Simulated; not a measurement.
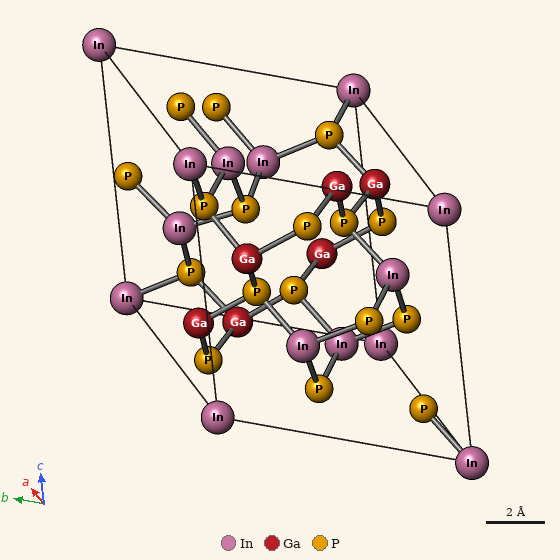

This ball-and-stick model is shown from a general direction. Lines trace the edges of the supercell. The host is InGaP$_{2}$, in a cell of 28 sites, and the cell carries a charge of -3.

> Identify the point defect.

A gallium vacancy. Around the empty site lie four P at about 2.1 to 2.4 Å.

Method used: unnamed code, DFT PBE, scalar-relativistic, plane waves, PAW. It ran with E_cut = 420 eV, 2×2×2 k-mesh, Gaussian smearing of 0.01 eV, collinear spins.

> Is there a net moment in the defective cell?

No net moment.

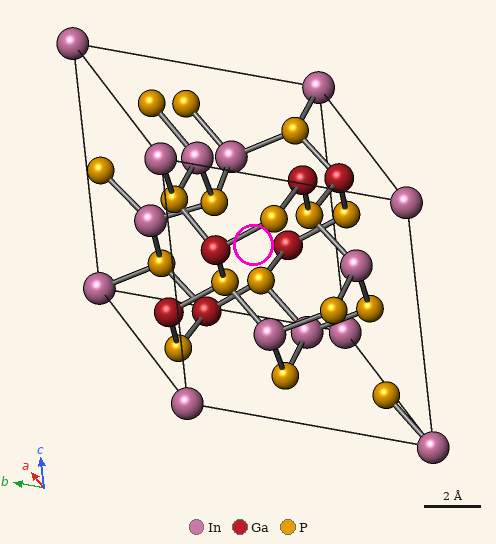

The same cell with a ring at the defect's site.

The atoms were relaxed in the host's cell with the program, DFT PBE, scalar-relativistic, plane waves, PAW.

Cost: the PBE relaxation behind this (27 atoms in its input) took 98 s on 4 threads of Arm Neoverse V2, with a peak memory of 2.3 GiB. The machine was shared, so the time is rough. The program was a development build.
